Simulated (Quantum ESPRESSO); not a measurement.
# Collinear magnetic orders of PrZn with Quantum ESPRESSO, part 2 of 2

Wanted: the moments of PrZn and the energy of each order that was tried.

Quantum ESPRESSO 7.5; PBE with U = 7.5 eV on Pr f (atomic projectors); plane waves with SSSP 1.3 efficiency PBE potentials, no spin-orbit coupling.

So far, absolute magnetization (μB): step 2 (start 1: ferro +) 2.88.

## (3) Run 2, typed as antiferro q=(1/2,1/2,1/2) +−

The cell is doubled to 4 atoms to hold this order. The wavevector q is in fractions of the reciprocal vectors of the crystal's primitive cell, as the cells of these inputs are built from it; moments change sign between cells as cos(2π q·R).

pw.in reads:

```
&CONTROL
  calculation = 'scf'
  prefix = 'pwscf'
  outdir = './tmp'
  pseudo_dir = './pseudo'
  disk_io = 'nowf'
/
&SYSTEM
  ibrav = 0
  celldm(1) = 8
  nat = 4
  ntyp = 3
  ecutwfc = 50
  ecutrho = 400
  nbnd = 43
  occupations = 'smearing'
  smearing = 'fd'
  degauss = 0.00367493
  nspin = 2
  starting_magnetization(1) = 0.1538
  starting_magnetization(2) = -0.1538
  starting_magnetization(3) = 0
/
&ELECTRONS
  conv_thr = 8d-09
  electron_maxstep = 150
  mixing_beta = 0.3
/
ATOMIC_SPECIES
Pr1   140.9077 Pr.paw.z_13.atompaw.wentzcovitch.v1.2.upf
Pr2   140.9077 Pr.paw.z_13.atompaw.wentzcovitch.v1.2.upf
Zn     65.3800 Zn_pbe_v1.uspp.F.UPF
CELL_PARAMETERS alat
   1.7442172130296    0.0000000000000    0.0000000000000
   0.8721086065148    0.8721086065148    0.0000000000000
   0.8721086065148    0.0000000000000    0.8721086065148
ATOMIC_POSITIONS crystal
Pr1     0.0000000000    0.0000000000    0.0000000000
Pr2     0.5000000000    0.0000000000    0.0000000000
Zn      0.7500000000    0.5000000000    0.5000000000
Zn      0.2500000000    0.5000000000    0.5000000000
K_POINTS automatic
4 8 8 0 0 0
HUBBARD {atomic}
U Pr1-4f 7.5000
U Pr2-4f 7.5000
```

The run is started by

```bash
OMP_NUM_THREADS=1 mpirun -n 2 pw.x -nk 2 -in pw.in > pw.out
```

The program printed:

```text
[banner, memory and clock lines left out]
Program PWSCF v.7.5 starts

     file Pr.paw.z_13.atompaw.wentzcovitch.v1.2.upf: wavefunction(s)  6S 0P 5D 0D 0F renormalized
     file Pr.paw.z_13.atompaw.wentzcovitch.v1.2.upf: wavefunction(s)  6S 0P 5D 0D 0F renormalized
     Message from routine setup:
     using ibrav=0 with symmetry is DISCOURAGED, use correct ibrav instead

     bravais-lattice index     =            0
     lattice parameter (alat)  =       8.0000  a.u.
     unit-cell volume          =     679.2219 (a.u.)^3
     number of atoms/cell      =            4
     number of atomic types    =            3
     number of electrons       =        66.00
     number of Kohn-Sham states=           43
     kinetic-energy cutoff     =      50.0000  Ry
     charge density cutoff     =     400.0000  Ry
     scf convergence threshold =      8.0E-09
     mixing beta               =       0.3000
     number of iterations used =            8  plain     mixing
     Exchange-correlation= SLA  PW   PBE  PBE
                           (   1   4   3   4   0   0   0)
     Hubbard projectors: atomic
     Hubbard parameters of DFT+U (Dudarev formulation) in eV:
     U(Pr1-4f) =  7.5000
     U(Pr2-4f) =  7.5000

     Internal variables: lda_plus_u =T, lda_plus_u_kind = 0

     Internal variables: orbital_resolved =F, hub_pot_fix =F, apply_U = F

     celldm(1)=   8.000000  celldm(2)=   0.000000  celldm(3)=   0.000000
     celldm(4)=   0.000000  celldm(5)=   0.000000  celldm(6)=   0.000000

     crystal axes: (cart. coord. in units of alat)
               a(1) = (   1.744217   0.000000   0.000000 )
               a(2) = (   0.872109   0.872109   0.000000 )
               a(3) = (   0.872109   0.000000   0.872109 )

     reciprocal axes: (cart. coord. in units 2 pi/alat)
               b(1) = (  0.573323 -0.573323 -0.573323 )
               b(2) = (  0.000000  1.146646  0.000000 )
               b(3) = (  0.000000  0.000000  1.146646 )

     PseudoPot. # 1 for Pr read from file:
     Pr.paw.z_13.atompaw.wentzcovitch.v1.2.upf
     Pseudo is Projector augmented-wave + core cor, Zval = 13.0

     PseudoPot. # 2 for Pr read from file:
     Pr.paw.z_13.atompaw.wentzcovitch.v1.2.upf
     Pseudo is Projector augmented-wave + core cor, Zval = 13.0

     PseudoPot. # 3 for Zn read from file:
     Zn_pbe_v1.uspp.F.UPF
     Pseudo is Ultrasoft, Zval = 20.0

     atomic species   valence    mass     pseudopotential
     Pr1              13.00   140.90770     Pr( 1.00)
     Pr2              13.00   140.90770     Pr( 1.00)
     Zn               20.00    65.38000     Zn( 1.00)

     Starting magnetic structure
     atomic species   magnetization
     Pr1             0.154
     Pr2            -0.154
     Zn              0.000

     48 Sym. Ops., with inversion, found

   Cartesian axes

     site n.     atom                  positions (alat units)
         1        Pr1    tau(   1) = (   0.0000000   0.0000000   0.0000000  )
         2        Pr2    tau(   2) = (   0.8721086   0.0000000   0.0000000  )
         3        Zn     tau(   3) = (   2.1802715   0.4360543   0.4360543  )
         4        Zn     tau(   4) = (   1.3081629   0.4360543   0.4360543  )

     number of k points=    19  Fermi-Dirac smearing, width (Ry)=  0.0037
                       cart. coord. in units 2pi/alat
        k(    1) = (   0.0000000   0.0000000   0.0000000), wk =   0.0039062
        k(    2) = (   0.0000000   0.0000000   0.1433308), wk =   0.0234375
        k(    3) = (   0.0000000   0.0000000   0.2866615), wk =   0.0234375
        k(    4) = (   0.0000000   0.0000000   0.4299923), wk =   0.0234375
        k(    5) = (   0.0000000   0.0000000  -0.5733231), wk =   0.0117188
        [... 14 further k-points ...]

     Dense  grid:    91881 G-vectors     FFT dimensions: (  90,  64,  64)

     Smooth grid:    32455 G-vectors     FFT dimensions: (  64,  45,  45)

     Generating pointlists ...
     new r_m :   0.3115 (alat units)  2.4924 (a.u.) for type    1
     new r_m :   0.3115 (alat units)  2.4924 (a.u.) for type    2
     new r_m :   0.3115 (alat units)  2.4924 (a.u.) for type    3

     Initial potential from superposition of free atoms

     starting charge      65.9849, renormalised to      66.0000

     STARTING HUBBARD OCCUPATIONS:

     =================== HUBBARD OCCUPATIONS ===================
     ------------------------ ATOM    1 ------------------------
     Tr[ns(  1)] (up, down, total) =   2.00000  0.00000  2.00000
     Atomic magnetic moment for atom   1 =   2.00000
     [... lines left out ...]
     ------------------------ ATOM    2 ------------------------
     Tr[ns(  2)] (up, down, total) =   0.00000  2.00000  2.00000
     Atomic magnetic moment for atom   2 =  -2.00000
     [... lines left out ...]
     Number of occupied Hubbard levels =    4.0000

     Atomic wfc used for Hubbard projectors are NOT orthogonalized

     Starting wfcs are   90 randomized atomic wfcs
     Checking if some PAW data can be deallocated...

     Self-consistent Calculation

     iteration #  1     ecut=    50.00 Ry     beta= 0.30
     Davidson diagonalization with overlap
     ethr =  1.00E-02,  avg # of iterations =  1.9

     =================== HUBBARD OCCUPATIONS ===================
     ------------------------ ATOM    1 ------------------------
     Tr[ns(  1)] (up, down, total) =   1.04365  0.03297  1.07662
     Atomic magnetic moment for atom   1 =   1.01068
     [... lines left out ...]
     ------------------------ ATOM    2 ------------------------
     Tr[ns(  2)] (up, down, total) =   0.03270  0.57566  0.60835
     Atomic magnetic moment for atom   2 =  -0.54296
     [... lines left out ...]
     Number of occupied Hubbard levels =    1.6850

     total energy              =   -1938.41536251 Ry
     estimated scf accuracy    <       1.35304904 Ry

     total magnetization       =     0.51 Bohr mag/cell
     absolute magnetization    =     2.10 Bohr mag/cell

     iteration #  2     ecut=    50.00 Ry     beta= 0.30
     Davidson diagonalization with overlap
     ethr =  2.05E-03,  avg # of iterations =  6.0

     total energy              =   -1936.97943843 Ry
     estimated scf accuracy    <      41.28925553 Ry

     total magnetization       =    -4.31 Bohr mag/cell
     absolute magnetization    =     4.49 Bohr mag/cell

     [... further iterations left out ...]

     iteration # 57     ecut=    50.00 Ry     beta= 0.30
     Davidson diagonalization with overlap
     ethr =  2.49E-10,  avg # of iterations =  3.7

     total energy              =   -1939.60995976 Ry
     estimated scf accuracy    <       0.00000010 Ry

     total magnetization       =    -0.00 Bohr mag/cell
     absolute magnetization    =     5.69 Bohr mag/cell

     iteration # 58     ecut=    50.00 Ry     beta= 0.30
     Davidson diagonalization with overlap
     ethr =  1.53E-10,  avg # of iterations =  1.8

     Magnetic moment per site  (integrated on atomic sphere of radius R)
     atom   1 (R=0.312)  charge= 10.8177  magn=  2.6980
     atom   2 (R=0.312)  charge= 10.8178  magn= -2.6982
     atom   3 (R=0.312)  charge= 19.5378  magn= -0.0001
     atom   4 (R=0.312)  charge= 19.5378  magn= -0.0001

     End of self-consistent calculation

     =================== HUBBARD OCCUPATIONS ===================
     ------------------------ ATOM    1 ------------------------
     Tr[ns(  1)] (up, down, total) =   2.76136  0.01704  2.77840
     Atomic magnetic moment for atom   1 =   2.74433
     [... lines left out ...]
     ------------------------ ATOM    2 ------------------------
     Tr[ns(  2)] (up, down, total) =   0.01704  2.76147  2.77850
     Atomic magnetic moment for atom   2 =  -2.74443
     [... lines left out ...]
     Number of occupied Hubbard levels =    5.5569

     [... lines left out ...]
     the Fermi energy is    11.9750 ev

!    total energy              =   -1939.60995977 Ry
     estimated scf accuracy    <          7.1E-09 Ry
     smearing contrib. (-TS)   =      -0.00287183 Ry
     internal energy E=F+TS    =   -1939.60708794 Ry

     The total energy is F=E-TS. E is the sum of the following terms:
     one-electron contribution =    -886.65222272 Ry
     hartree contribution      =     477.60480882 Ry
     xc contribution           =    -109.10892441 Ry
     ewald contribution        =    -582.33256588 Ry
     Hubbard energy            =       0.13849958 Ry
     one-center paw contrib.   =    -839.25668333 Ry

     total magnetization       =    -0.00 Bohr mag/cell
     absolute magnetization    =     5.69 Bohr mag/cell

     convergence has been achieved in  58 iterations
```

It took 11 min on 2 MPI ranks of Arm Neoverse V2, shared host; peak memory 1.2 GiB; 21 min of CPU time.

Spin moment in the atom's sphere by atom:

```
atom  spin moment in the atom's sphere (μB)
 Pr1                                   2.70
 Pr2                                  -2.70
 Zn3                                   0.00
 Zn4                                   0.00
```

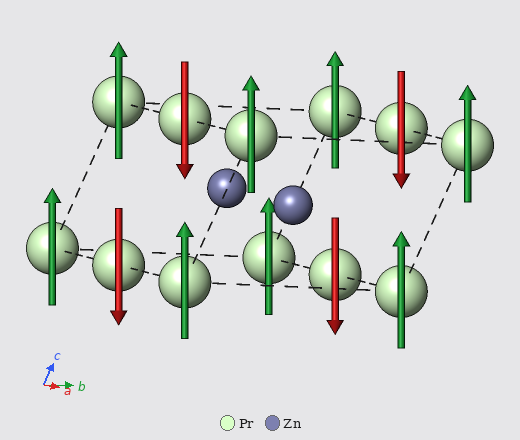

Spin moment in the atom's sphere as arrows, the longest 2.70 μB. Up and down stand for the sign. Arrows give size and sign along the axis of quantisation, drawn up and down the page. The two directions have two colours. Some periodic images of atoms are drawn too.

Numbers from this step:

| Item | Value |
| --- | --- |
| smearing term TS | 0.03907 eV |
| magnetization | 0 μB |
| absolute magnetization | 5.687 μB |
| final state | antiferromagnetic |

## (4) Start 3: antiferro q=(0,0,1/2) +−

This order needs a doubled cell of 4 atoms.

pw.in, as its differences from that of step 3:

```diff
@@ -33,12 +33,12 @@
 CELL_PARAMETERS alat
-   1.7442172130296    0.0000000000000    0.0000000000000
-   0.8721086065148    0.8721086065148    0.0000000000000
-   0.8721086065148    0.0000000000000    0.8721086065148
+   0.8721086065148    0.0000000000000    0.0000000000000
+   0.0000000000000    0.8721086065148    0.0000000000000
+   0.0000000000000    0.0000000000000    1.7442172130296
 ATOMIC_POSITIONS crystal
 Pr1     0.0000000000    0.0000000000    0.0000000000
-Pr2     0.5000000000    0.0000000000    0.0000000000
-Zn      0.7500000000    0.5000000000    0.5000000000
-Zn      0.2500000000    0.5000000000    0.5000000000
+Pr2     0.0000000000    0.0000000000    0.5000000000
+Zn      0.5000000000    0.5000000000    0.2500000000
+Zn      0.5000000000    0.5000000000    0.7500000000
 K_POINTS automatic
-4 8 8 0 0 0
+8 8 4 0 0 0
 HUBBARD {atomic}
```

The program printed:

```text
     [... lines left out ...]
Program PWSCF v.7.5 starts
     [... lines left out ...]
     number of atoms/cell      =            4
     [... lines left out ...]
     number of electrons       =        66.00
     number of Kohn-Sham states=           43
     kinetic-energy cutoff     =      50.0000  Ry
     charge density cutoff     =     400.0000  Ry
     scf convergence threshold =      8.0E-09
     [... lines left out ...]
     16 Sym. Ops., with inversion, found
     [... lines left out ...]
     number of k points=    45  Fermi-Dirac smearing, width (Ry)=  0.0037
     [... lines left out ...]
     iteration # 52     ecut=    50.00 Ry     beta= 0.30
     [... lines left out ...]
     Magnetic moment per site  (integrated on atomic sphere of radius R)
     atom   1 (R=0.312)  charge= 10.6094  magn=  2.1380
     atom   2 (R=0.312)  charge= 10.6172  magn= -2.1235
     atom   3 (R=0.312)  charge= 19.5460  magn=  0.0061
     atom   4 (R=0.312)  charge= 19.5460  magn=  0.0061
     [... lines left out ...]
     Tr[ns(  1)] (up, down, total) =   2.01829  0.01979  2.03808
     [... lines left out ...]
     Tr[ns(  2)] (up, down, total) =   0.02057  2.01620  2.03676
     [... lines left out ...]
     the Fermi energy is    12.1081 ev
!    total energy              =   -1939.74023369 Ry
     estimated scf accuracy    <          4.5E-09 Ry
     smearing contrib. (-TS)   =      -0.00343565 Ry
     [... lines left out ...]
     total magnetization       =     0.05 Bohr mag/cell
     absolute magnetization    =     4.69 Bohr mag/cell
     convergence has been achieved in  52 iterations
```

Wall time 12 min (2 MPI ranks); peak memory 1.4 GiB.

Spin moment in the atom's sphere by atom:

```
atom  spin moment in the atom's sphere (μB)
 Pr1                                   2.14
 Pr2                                  -2.12
 Zn3                                   0.01
 Zn4                                   0.01
```

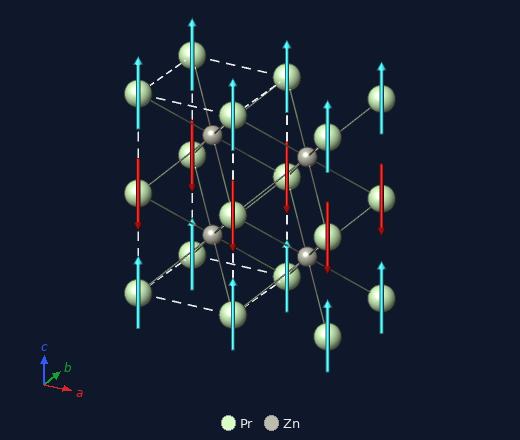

Spin moment in the atom's sphere as arrows, the longest 2.14 μB. Up and down stand for the sign. Arrows give size and sign along the axis of quantisation, drawn up and down the page. The two directions have two colours. 2×1×1 cells are drawn. Some periodic images of atoms are drawn too.

Numbers from this step:

| Item | Value |
| --- | --- |
| smearing term TS | 0.04674 eV |
| magnetization | 0.05 μB |
| absolute magnetization | 4.692 μB |
| final state | antiferromagnetic |

## (5) Run 4 (antiferro q=(0,1/2,1/2) +−)

The cell is doubled to 4 atoms to hold this order.

pw.in, as its differences from that of step 4:

```diff
@@ -34,11 +34,11 @@
    0.8721086065148    0.0000000000000    0.0000000000000
-   0.0000000000000    0.8721086065148    0.0000000000000
-   0.0000000000000    0.0000000000000    1.7442172130296
+   0.0000000000000    1.7442172130296    0.0000000000000
+   0.0000000000000    0.8721086065148    0.8721086065148
 ATOMIC_POSITIONS crystal
 Pr1     0.0000000000    0.0000000000    0.0000000000
-Pr2     0.0000000000    0.0000000000    0.5000000000
-Zn      0.5000000000    0.5000000000    0.2500000000
-Zn      0.5000000000    0.5000000000    0.7500000000
+Pr2     0.0000000000    0.5000000000    0.0000000000
+Zn      0.5000000000    0.0000000000    0.5000000000
+Zn      0.5000000000    0.5000000000    0.5000000000
 K_POINTS automatic
-8 8 4 0 0 0
+8 4 8 0 0 0
 HUBBARD {atomic}
```

The program printed:

```text
     [... lines left out ...]
Program PWSCF v.7.5 starts
     [... lines left out ...]
     number of atoms/cell      =            4
     [... lines left out ...]
     number of electrons       =        66.00
     number of Kohn-Sham states=           43
     kinetic-energy cutoff     =      50.0000  Ry
     charge density cutoff     =     400.0000  Ry
     scf convergence threshold =      8.0E-09
     [... lines left out ...]
     16 Sym. Ops., with inversion, found
     [... lines left out ...]
     number of k points=    45  Fermi-Dirac smearing, width (Ry)=  0.0037
     [... lines left out ...]
     iteration # 79     ecut=    50.00 Ry     beta= 0.30
     [... lines left out ...]
[key lines of the parts left out:]
total energy              =   -1939.46825505 Ry
total magnetization       =    -0.30 Bohr mag/cell
```

Run time: 21 min. Hardware: 2 MPI ranks; peak memory 1.4 GiB.

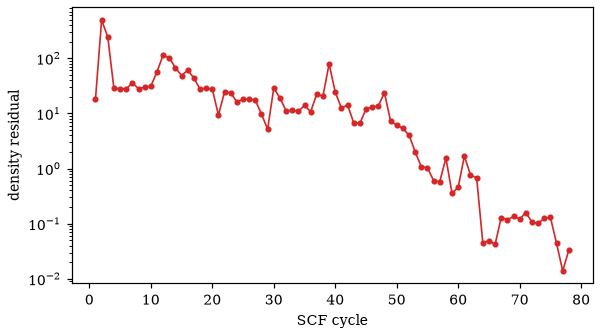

Residual by cycle in this run.

The run was cut off at its time limit.

After 78 cycles the residual stands at 0.033.

## (6) Run 5 (no spin polarisation)

pw.in reads:

```
&CONTROL
  calculation = 'scf'
  prefix = 'pwscf'
  outdir = './tmp'
  pseudo_dir = './pseudo'
  disk_io = 'nowf'
/
&SYSTEM
  ibrav = 0
  celldm(1) = 8
  nat = 2
  ntyp = 2
  ecutwfc = 50
  ecutrho = 400
  nbnd = 24
  occupations = 'smearing'
  smearing = 'fd'
  degauss = 0.00367493
/
&ELECTRONS
  conv_thr = 4d-09
  electron_maxstep = 150
  mixing_beta = 0.3
/
ATOMIC_SPECIES
Pr    140.9077 Pr.paw.z_13.atompaw.wentzcovitch.v1.2.upf
Zn     65.3800 Zn_pbe_v1.uspp.F.UPF
CELL_PARAMETERS alat
   0.8721086065148    0.0000000000000    0.0000000000000
   0.0000000000000    0.8721086065148    0.0000000000000
   0.0000000000000    0.0000000000000    0.8721086065148
ATOMIC_POSITIONS crystal
Pr      0.0000000000    0.0000000000    0.0000000000
Zn      0.5000000000    0.5000000000    0.5000000000
K_POINTS automatic
8 8 8 0 0 0
HUBBARD {atomic}
U Pr-4f 7.5000
```

The program printed:

```text
     [... lines left out ...]
Program PWSCF v.7.5 starts
     [... lines left out ...]
     number of atoms/cell      =            2
     [... lines left out ...]
     number of electrons       =        33.00
     number of Kohn-Sham states=           24
     kinetic-energy cutoff     =      50.0000  Ry
     charge density cutoff     =     400.0000  Ry
     scf convergence threshold =      4.0E-09
     [... lines left out ...]
     48 Sym. Ops., with inversion, found
     [... lines left out ...]
     number of k points=    35  Fermi-Dirac smearing, width (Ry)=  0.0037
     [... lines left out ...]
     iteration # 31     ecut=    50.00 Ry     beta= 0.30
     [... lines left out ...]
     Tr[ns(  1)] =   1.94767
     [... lines left out ...]
     the Fermi energy is    12.0165 ev
!    total energy              =    -969.43499901 Ry
     estimated scf accuracy    <          2.7E-10 Ry
     smearing contrib. (-TS)   =      -0.00990865 Ry
     [... lines left out ...]
     convergence has been achieved in  31 iterations
```

The job ended after 58 s (2 MPI ranks; peak memory 0.57 GiB).

This step gave:

| Quantity | Value |
| --- | --- |
| smearing term TS | 0.1348 eV |
| final state | non-magnetic (no spin polarisation) |

## (7) The states side by side

An order is kept where moments of 0.15 μB or more survive with the typed signs; meshes match where a doubled cell samples the same k points as the first cell.

Orders:

```
                       start        final state  typed order kept  energy over the lowest (meV a seeded atom)  largest site moment (μB)  net moment (μB a cell of the first run)  mesh matched  CPU time (s)
                     ferro +      ferromagnetic               yes                                        3129                     2.514                                    2.878           yes         156.9
antiferro q=(1/2,1/2,1/2) +-  antiferromagnetic               yes                                       886.2                     2.698                                        0           yes          1272
    antiferro q=(0,0,1/2) +-  antiferromagnetic               yes                                           0                     2.138                                  0.02507           yes          1423
        no spin polarisation       non-magnetic                 -                                        5920                         0                                        0           yes         114.9
```

## (8) Fillings of the first corrected shells

```
                       start  type  spin                         occupation numbers
                     ferro +    Pr    up  0.003 0.003 0.003 0.590 0.617 0.617 0.617
                     ferro +    Pr  down  0.002 0.002 0.002 0.003 0.003 0.003 0.003
antiferro q=(1/2,1/2,1/2) +-   Pr1    up  0.002 0.002 0.002 0.003 0.918 0.918 0.918
antiferro q=(1/2,1/2,1/2) +-   Pr1  down  0.002 0.002 0.002 0.003 0.003 0.003 0.003
antiferro q=(1/2,1/2,1/2) +-   Pr2    up  0.002 0.002 0.002 0.003 0.003 0.003 0.003
antiferro q=(1/2,1/2,1/2) +-   Pr2  down  0.002 0.002 0.002 0.003 0.918 0.918 0.918
    antiferro q=(0,0,1/2) +-   Pr1    up  0.002 0.003 0.005 0.005 0.005 0.999 0.999
    antiferro q=(0,0,1/2) +-   Pr1  down  0.002 0.002 0.002 0.003 0.004 0.004 0.004
    antiferro q=(0,0,1/2) +-   Pr2    up  0.002 0.002 0.002 0.003 0.004 0.004 0.004
    antiferro q=(0,0,1/2) +-   Pr2  down  0.002 0.003 0.004 0.004 0.005 0.999 0.999
```

## (9) Summary of results

| Property | Result |
| --- | --- |
| moments, largest by run | 2.51, 2.70, 2.14, 0 μB |
| spread of the energies of the runs with moments | 3129 meV a seeded atom |

What this shows: Under a U these runs seem to end in unlike orbital states: the fillings of their corrected shells differ, or their energies lie too far apart for exchange alone. The differences are then no exchange energies, and the ranking says little of the magnetic order. Seeding all runs from one set of occupation matrices is the usual remedy. Open 4f shells have many stationary orbital fillings, so the state need not be the lowest, and spin-only moments miss the orbital part.

[Logs and program files are shortened in this print: banners, set-up blocks, solver, clock and traceback lines can be left out without a mark of their own.]

[Logs are printed without paths, hosts, clocks, repeated set-up lines and the standing remarks that a program may print on its own settings, such as how far it seeks lower states.]

[Hosts, paths, dates, database ids (printed as entryN), source tags and the programs' standing remarks are cut or masked in the printed files.]

[Where a cell is said to come from a database of computed structures, the database is the Materials Project.]
